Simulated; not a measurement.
# C3H8BF: inputs that go wrong

3 inputs were typed for C3H8BF. Each is run as it stands; the log then has to tell whether the result can be used.

Program: an electronic-structure code, Gaussian basis. Level of theory: the settings change from run to run. These are calculated values, not measurements.

**1. The geometry**

The geometry comes from an earlier relaxation with PBE0-D4 in a triple-zeta def2 set; it is a stationary point, not always the lowest conformer.

SMILES `BC(C)(C)F`, 13 atoms, charge 0, spin multiplicity 1.

Atoms are counted from 1 here; the program's logs count them from 0.

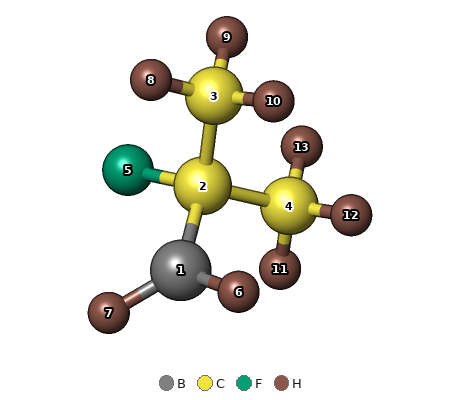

The structure; boron grey, carbon yellow, fluorine teal, hydrogen brown; atoms are numbered from 1 in the order of the file.

**2. Attempt 1**

Input file in.yaml:

```yaml
crystal:
  periodic: [false, false, false]
  atoms:
    - {symbol: B, position_ang: [-1.065823, 1.121868, -0.368672]}
    - {symbol: C, position_ang: [0.170195, 0.167396, -0.310358]}
    - {symbol: C, position_ang: [0.913629, 0.339079, 1.008225]}
    - {symbol: C, position_ang: [-0.257584, -1.279510, -0.518912]}
    - {symbol: F, position_ang: [1.090251, 0.468181, -1.334645]}
    - {symbol: H, position_ang: [-1.931318, 0.976033, 0.444255]}
    - {symbol: H, position_ang: [-1.152744, 1.976912, -1.196286]}
    - {symbol: H, position_ang: [1.253366, 1.368644, 1.141482]}
    - {symbol: H, position_ang: [1.792513, -0.311344, 1.012507]}
    - {symbol: H, position_ang: [0.275025, 0.071966, 1.851881]}
    - {symbol: H, position_ang: [-0.757330, -1.410907, -1.481266]}
    - {symbol: H, position_ang: [-0.937071, -1.601355, 0.272061]}
    - {symbol: H, position_ang: [0.627188, -1.921760, -0.505574]}
basis:
  gaussian: {orbitals: aug-cc-pVDZ, final_grid: {core_spheres: 1, valence_spheres: 1, degree: 1}}
hamiltonian: {xc: {name: r2SCAN}}
```

On the command line:

```console
$ dft run in.yaml --threads 4 --pin off --events-out ev --progress --plain --max-ram 10444MiB
```

Output:

```text
Functional definition: r2SCAN
  name "r2SCAN"
  cite "Furness, Kaplan, Ning, Perdew & Sun, J. Phys. Chem. Lett. 11, 8208 (2020) doi:10.1021/acs.jpclett.0c02405"
  cite "Furness, Kaplan, Ning, Perdew & Sun, J. Phys. Chem. Lett. 11, 9248 (2020) doi:10.1021/acs.jpclett.0c03077"
  parent r2scan
  parameter k0 = 0.174
  parameter k1 = 0.065
  parameter a1 = 4.9479
  exchange = r2scan_x(k0 = k0, k1 = k1, a1 = a1)
  correlation = r2scan_c
1601 factors; their error is unknown
mean field evaluation 1: about -6618.8574 eV, gradient 7.0e1 eV
mean field evaluation 2: about -6606.9661 eV, gradient 9.4e1 eV
mean field evaluation 4: about -6631.0465 eV, gradient 5.8e0 eV
mean field evaluation 8: about -6583.0664 eV, gradient 1.1e2 eV
mean field evaluation 16: about -6874.9892 eV, gradient 5.7e1 eV
mean field evaluation 32: about -6899.0466 eV, gradient 1.4e0 eV
mean field evaluation 64: about -6901.7566 eV, gradient 2.6e0 eV
mean field evaluation 96: about -6900.9557 eV, gradient 2.7e1 eV
mean field evaluation 128: about -6901.8033 eV, gradient 1.5e1 eV
a density is far from that of the atoms, so the factors are made again for it
2393 factors; integrals over basis functions are off by at most 7.7e-5 eV
mean field evaluation 160: about -6898.4183 eV, gradient 1.4e1 eV
mean field evaluation 192: about -6899.3552 eV, gradient 6.4e-1 eV
mean field evaluation 224: about -6899.9680 eV, gradient 2.7e1 eV
mean field evaluation 256: about -6900.8760 eV, gradient 1.9e1 eV
mean field evaluation 288: about -6897.7017 eV, gradient 3.9e1 eV
mean field -6902.75117920 eV, -253.6714269828 hartree, gradient 8.2e-6 eV, S^2 0.000000; 12 other end points of the search recorded, 0 dependent functions left out
reference -6902.75117960 eV, -253.6714269975 hartree; 20, 20 occupied and 167, 167 virtual orbitals, 2393 factors
Total energy: -6902.75117960 eV, -253.6714269975 hartree
```

Run time: 53 s. Hardware: 4 threads of Arm Neoverse V1, shared host; peak memory 0.63 GiB.

Diagnosis: It ended without an error, which proves nothing about the input. The integration grid is far too coarse. Its energy carries the error of the grid. To mend it, drop final_grid and take the default grid.

**3. Attempt 2**

Input file in.yaml:

```yaml
crystal:
  periodic: [false, false, false]
  atoms:
    - {symbol: B, position_ang: [-0.746076, 0.785307, -0.221203]}
    - {symbol: C, position_ang: [0.119136, 0.100437, -0.217250]}
    - {symbol: C, position_ang: [0.548178, 0.237355, 0.705758]}
    - {symbol: C, position_ang: [-0.154550, -0.895657, -0.311347]}
    - {symbol: F, position_ang: [0.654151, 0.280909, -0.934251]}
    - {symbol: H, position_ang: [-1.351923, 0.683223, 0.310979]}
    - {symbol: H, position_ang: [-0.691646, 1.383839, -0.837400]}
    - {symbol: H, position_ang: [0.752020, 0.821186, 0.799038]}
    - {symbol: H, position_ang: [1.075508, -0.186806, 0.607504]}
    - {symbol: H, position_ang: [0.165015, 0.043180, 1.296317]}
    - {symbol: H, position_ang: [-0.454398, -0.846544, -1.036886]}
    - {symbol: H, position_ang: [-0.655950, -1.120949, 0.163237]}
    - {symbol: H, position_ang: [0.376313, -1.345232, -0.353902]}
basis:
  gaussian: {orbitals: ANO-RCC-VTZP}
magnetization: {spin_polarized: true, initial_magnetization: 2}
hamiltonian: {xc: {name: LC-wPBE}}
scf: {lower_state_search: off}
```

Same command.

Output (excerpt; [...] marks lines left out):

```text
Functional definition: LC-wPBE
  name "LC-wPBE"
  cite "Vydrov & Scuseria, J. Chem. Phys. 125, 234109 (2006) doi:10.1063/1.2409292"
  cite "Heyd & Scuseria, J. Chem. Phys. 120, 7274 (2004) doi:10.1063/1.1668634"
  cite "Ernzerhof & Perdew, J. Chem. Phys. 109, 3313 (1998) doi:10.1063/1.476928"
  cite "Perdew, Burke & Ernzerhof, Phys. Rev. Lett. 77, 3865 (1996) doi:10.1103/PhysRevLett.77.3865"
  parent pbe
[...]
1594 factors; their error is unknown
621 factors; integrals over basis functions are off by at most 2.4e-6 eV
[...]
mean field -6548.46948387 eV, -240.6518148201 hartree, gradient 7.7e-6 eV, S^2 2.005475; 0 other end points of the search recorded, 0 dependent functions left out
reference -6548.46948388 eV, -240.6518148207 hartree; 21, 19 occupied and 241, 243 virtual orbitals, 1594 factors
Total energy: -6548.46948388 eV, -240.6518148207 hartree
Relativity: scalar
Checks for a lower state left out: stability, starts, cluster_reference, orbital_swaps, neighbouring_geometries, increment
```

Wall time 9 s (4 threads of Arm Neoverse V1, shared host); peak memory 0.77 GiB.

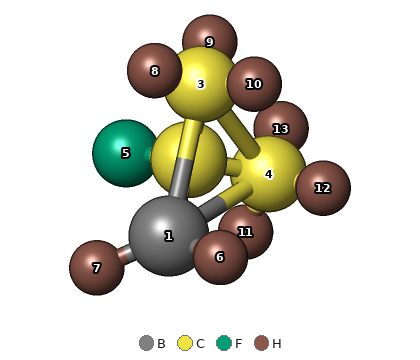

The geometry of this input.

**Diagnosis.** It ended without an error, which proves nothing about the input. The geometry is squeezed well below its size. The shortest distance is 0.63 Å (C3–H8), against 1.09 Å in the relaxed molecule. It also asks for charge 0 and multiplicity 3, another species or state than the molecule above. Its energy is no property of the relaxed molecule. To mend it, use the relaxed coordinates, and set charge and spin to those of the species named.

**4. Attempt 3**

Input file in.yaml:

```yaml
crystal:
  periodic: [false, false, false]
  atoms:
    - {symbol: B, position_ang: [-0.639494, 0.785307, -0.258070]}
    - {symbol: C, position_ang: [0.119136, 0.117177, -0.186215]}
    - {symbol: C, position_ang: [0.639541, 0.237355, 0.705758]}
    - {symbol: C, position_ang: [-0.154550, -0.895657, -0.311347]}
    - {symbol: F, position_ang: [0.763176, 0.280909, -0.800787]}
    - {symbol: H, position_ang: [-1.158791, 0.683223, 0.310979]}
    - {symbol: H, position_ang: [-0.806921, 1.383839, -0.717771]}
    - {symbol: H, position_ang: [0.877356, 0.821186, 0.684889]}
    - {symbol: H, position_ang: [1.075508, -0.186806, 0.607504]}
    - {symbol: H, position_ang: [0.165015, 0.043180, 1.111129]}
    - {symbol: H, position_ang: [-0.530131, -0.846544, -0.888759]}
    - {symbol: H, position_ang: [-0.562242, -0.960813, 0.190443]}
    - {symbol: H, position_ang: [0.376313, -1.153056, -0.353902]}
basis:
  gaussian: {orbitals: cc-pVTZ, nuclear_model: gaussian, point_charges: [{charge: 2.00, position_ang: [6.125, 0.653, -0.386]}]}
hamiltonian: {xc: {name: PBE0-DH}}
accuracy: high
```

Same command.

Output (excerpt; [...] marks lines left out):

```text
Functional definition: PBE0-DH
  name "PBE0-DH"
  cite "Brémond & Adamo, J. Chem. Phys. 135, 024106 (2011) doi:10.1063/1.3604569"
  cite "Perdew, Burke & Ernzerhof, Phys. Rev. Lett. 77, 3865 (1996) doi:10.1103/PhysRevLett.77.3865"
[...]
4155 factors; integrals over basis functions are off by at most 3.7e-9 eV
[...]
mean field -6509.35954995 eV, -239.2145512582 hartree, gradient 9.0e-8 eV, S^2 0.000000; 0 other end points of the search recorded, 0 dependent functions left out
5 core orbitals not correlated: weight in the atoms' cores, before any rotation towards them, 1.000 or more for the frozen orbitals, at most 0.000 for the correlated occupied ones
reference -6509.35955176 eV, -239.2145513246 hartree; 15, 15 occupied and 242, 242 virtual orbitals, 4155 factors
second order -29.40552577 eV of doubles, -0.00000000 eV of singles
Total energy: -6513.03524248 eV, -239.3496304672 hartree
```

It took 23 s on 4 threads of Arm Neoverse V1, shared host; peak memory 2 GiB.

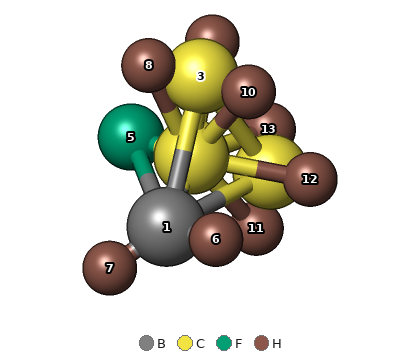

The geometry of this input.

Diagnosis: It ended without an error, which proves nothing about the input. The geometry is squeezed well below its size. The shortest distance is 0.59 Å (C4–H13), against 1.09 Å in the relaxed molecule. Its energy is no property of the relaxed molecule. Cure: use the relaxed coordinates, and remove the point charge.

**5. How the tries ended**

| attempt | level | ended | cause | time |
| --- | --- | --- | --- | --- |
| 1 | r2SCAN/aug-cc-pVDZ | converged | the integration grid is far too coarse | 53 s |
| 2 | LC-wPBE/ANO-RCC-VTZP | converged | the geometry is squeezed well below its size | 9 s |
| 3 | PBE0-DH/cc-pVTZ | converged | the geometry is squeezed well below its size | 23 s |

In words: 3 converged. The dangerous case is the input that converges on a wrong geometry, charge, spin, basis or grid: often only a look at the input shows it.
